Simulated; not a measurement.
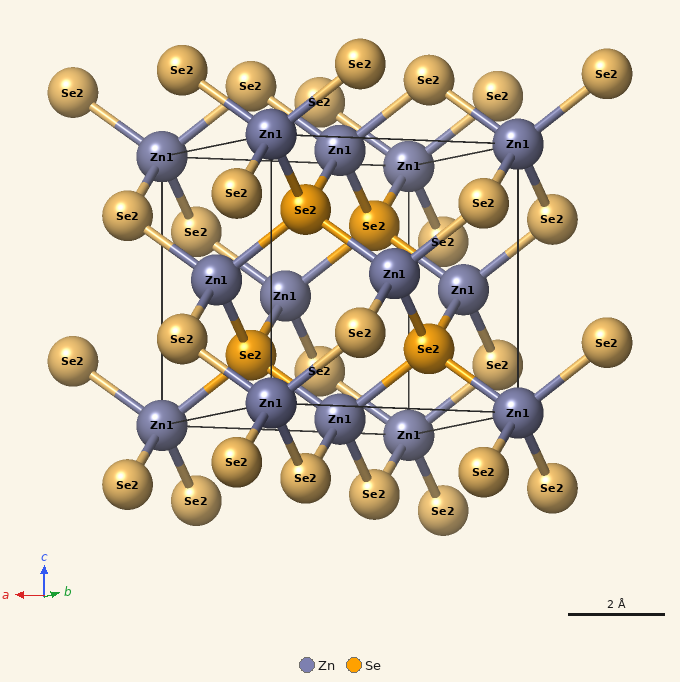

Figure 1. The structure as given in the input (ball-and-stick view of the cell 4 times as large as that of the calculation, set on its symmetry axes, seen at an oblique angle; neighbours outside the cell are drawn fainter; atoms are numbered from 1 in the order of the input).

# Single-point calculation of ZnSe

ZnSe (F-43m, 2 atoms in the cell), computed with DFT LDA, scalar-relativistic, plane waves, PAW, no spin polarisation.

The structure derives from a Materials Project entry. Figures and captions count atoms from 1; the log counts them from 0 in places.

### Input
```yaml
crystal:
  lattice:
    - [0.0, 2.83244254, 2.83244254]
    - [2.83244254, 0.0, 2.83244254]
    - [2.83244254, 2.83244254, 0.0]
  atoms:
    - { symbol: Zn, position: [0.0, 0.0, 0.0] }
    - { symbol: Se, position: [0.25, 0.25, 0.25] }
basis:
  ecutwfc: 420
kpoints:
  mp_grid: { grid: [6, 6, 6] }
hamiltonian:
  xc: lda
scf:
  occupations: { method: gaussian, width: 0.1 }
output:
  forces: true
  stress: true
  eigenvalues: true
```

Run as:
```bash
dft run input.yaml --threads 4 --pin off --max-ram 8192MiB --backend cpu --events-out ev --progress --plain --runs-dir out
```

### What the program printed
```
Engine: dft, x86_64-unknown-linux-gnu
Pseudopotentials: kind: paw
Pseudopotential: Zn, paw, valence charge 12, recommended cutoff 420 eV (normal), Zn.paw
Pseudopotential: Se, paw, valence charge 16, recommended cutoff 420 eV (normal), Se.paw
Functional definition: SPW92
  exchange = slater_x
  correlation = pw_c
Crystal: 2 atoms, lattice volume = 45.448 Å³
Basis set: ecut = 420 eV, 893 PW (Γ)
Bands: 18, of which v1, the nominal top of the filled ones, is band 14 counted from 1 (13 counted from 0)
Symmetry: 24 space group operations
Space group: F-43m (ITA 216), of the structure as read, at distance tolerance 3.6e-5 Å
k-points: 16 of 216 (time reversal used)
Non-local potential: Zn, projectors of the file, l = 0: 2, l = 1: 2, l = 2: 3, l = 3: 1
Non-local potential: Se, projectors of the file, l = 0: 2, l = 1: 2, l = 2: 3, l = 3: 1
PAW form: soft (Blöchl's): semilocal exchange-correlation on the pseudo side does not see the compensation charge
PAW frozen core: Zn, regenerated for the run's functional, and the local potential with it (the file was generated under x = pbe(κ = 0.804, μ = 0.2195149727645171), c = pbe(β = 0.06672455060314922))
PAW frozen core: Se, regenerated for the run's functional, and the local potential with it (the file was generated under x = pbe(κ = 0.804, μ = 0.2195149727645171), c = pbe(β = 0.06672455060314922))
PAW one-centre angular grid: Zn, 590 points (default); XC on 64 Gauss nodes
PAW one-centre angular grid: Se, 590 points (default); XC on 64 Gauss nodes
Initial density: superposition of atomic densities (neutral atoms: chi_scale 0, normalization atom), corrected by the library's trained network
Initial wavefunctions: pseudopotential atomic-orbital guess
Functional: x = slater, c = lda
SCF iter   1: F=—  HF=-8630.821486 eV  |F-HF|=—  |Δ(HF+E_count)|=         —  Δρ=5.22e-3  dr2=7.19e-3  ethr=1.77e-3  ⟨swp⟩=5.3  Hψ=1424  notcnv=0
preconditioner: auto → none  [insulator: Δε(μ)=1.000 eV  Ē_g=11.857 eV  σ=0.100 eV  W_gap=1.00  n_scr=14 (ndim 8)  ℏωp=23.4 eV  f_vac=0.121  D(μ)=0.00/eV (n_scr^D=0)  ε∞_Penn≈4.9]
SCF iter   2: F=—  HF=-8630.819288 eV  |F-HF|=—  |Δ(HF+E_count)|=   2.20e-3  Δρ=1.99e-3  dr2=8.63e-4  ethr=2.57e-5  ⟨swp⟩=2.0  Hψ=508  notcnv=0
SCF iter   3: F=—  HF=-8630.819187 eV  |F-HF|=—  |Δ(HF+E_count)|=   1.01e-4  Δρ=1.37e-3  dr2=3.73e-4  ethr=3.08e-6  ⟨swp⟩=2.0  Hψ=416  notcnv=0
SCF iter   4: F=—  HF=-8630.819094 eV  |F-HF|=—  |Δ(HF+E_count)|=   9.35e-5  Δρ=2.58e-4  dr2=2.87e-5  ethr=1.33e-6  ⟨swp⟩=2.0  Hψ=415  notcnv=0
SCF iter   5: F=—  HF=-8630.819083 eV  |F-HF|=—  |Δ(HF+E_count)|=   1.04e-5  Δρ=1.86e-5  dr2=1.84e-7  ethr=1.03e-7  ⟨swp⟩=2.0  Hψ=416  notcnv=0
SCF iter   6: F=-8630.819083 eV  HF=-8630.819083 eV  |F-HF|=9.24e-9  |Δ(HF+E_count)|=   4.97e-8  Δρ=4.29e-6  dr2=4.79e-9  ethr=3.57e-10  ⟨swp⟩=5.1  Hψ=1308  notcnv=0
SCF 1 converged in 6 iterations: F = -8630.819083 eV  dr2 = 4.79e-9
  greatest PAW one-centre occupation: 1.000 electrons in one spin orbital (limit 2), on the Se atom at site 1 (counted from 0), in its partial waves of l = 2
SCF converged after 6 iterations
Free energy (F): -8630.819083 eV
Harris-Foulkes:  -8630.819083 eV  (|F-HF|=9.24e-9)
Internal energy: -8630.819083 eV  (E = F + TS)
E sigma→0 (E₀):  -8630.819083 eV
Fermi energy:    7.000133 eV
--- Per-component energies (eV) ---
  E_band       = -393.589854
  E_kinetic    = 250.850029
  E_local      = -4401.680292  (includes V_loc(G=0)·N_el)
  E_nonlocal   = 27.813296
  E_hartree    = 2033.180424
  E_xc         = -238.944173
  E_vxc        = -151.828722  (∫ρ·V_xc dr)
  E_paw        = -3583.565099  (= ΣΔE_a)
  E_vpaw       = -185.108200  (= ΣTr[D̂ρ^β])
  E_aug_tail   = -0.000902  (compensation charges beyond the density's cutoff)
  E_ewald      = -2722.246869
  E_core_change = 3.774504  (= ΣΔE_core)
  E_smearing   = -0.000000  (= −TS)
  E_closure    = 0.000000  (closes the sum)
  Σ components = -8630.819083   (vs F -8630.819083, Δ=0.00e0)
--- Forces (eV/Å), atoms counted from 1 ---
  atom   1  Zn     0.00000000    -0.00000000     0.00000000
  atom   2  Se    -0.00000000     0.00000000     0.00000000
  max |Σ_I F_I| component: 1.43e-16 eV/Å
--- Stress (GPa, compression-positive) ---
       -3.292775      -0.000000      -0.000000
        0.000000      -3.292775       0.000000
       -0.000000       0.000000      -3.292775
  P = ⅓ Tr σ = -3.2928 GPa (-32.928 kbar)
--- Band table (eV; the first three rows and the last of 16) ---
  k-point 0: bands = ["-40.5725", "-40.5725", "-40.5725", "-40.5680", "-40.5680", "-6.8517", "-0.1898", "-0.1898", "-0.1898", "0.1712", "0.1712", "6.4774", "6.4774", "6.4774", "7.5124", "12.1902", "12.1902", "12.1902"]
  k-point 1: bands = ["-40.5725", "-40.5725", "-40.5725", "-40.5680", "-40.5680", "-6.6765", "-0.1735", "-0.1636", "-0.1636", "0.1694", "0.1694", "4.4996", "6.2215", "6.2215", "8.8389", "12.2150", "12.5939", "12.5939"]
  k-point 2: bands = ["-40.5725", "-40.5724", "-40.5724", "-40.5680", "-40.5680", "-6.2834", "-0.1198", "-0.1198", "-0.0191", "0.1775", "0.1775", "2.3415", "5.7903", "5.7903", "8.9698", "12.8674", "12.8674", "13.8608"]
  k-point 15: bands = ["-40.5726", "-40.5723", "-40.5722", "-40.5680", "-40.5678", "-5.7866", "-0.0930", "0.0211", "0.0936", "0.1854", "0.4439", "1.6984", "3.8140", "3.8875", "10.7928", "11.1683", "14.5982", "14.9354"]
```

### Summary

| quantity | value |
| --- | --- |
| outcome | converged |
| space group (tolerance 0.01 Å) | F-43m (216) |
| electrons treated | 28 |
| free energy | −8630.8191 eV |
| Fermi energy | 7.000 eV |
| gap on the k-point mesh | 1.04 eV |
| pressure | −3.29 GPa |
| largest force (length of the vector) | under 0.001 eV/Å |
| hardware | 4 threads of Intel Xeon @ 2.70GHz, 189 GiB of memory available, shared host |
| wall time | 0.67 s (CPU time 1.5 s) |
| peak memory | 0.34 GiB |
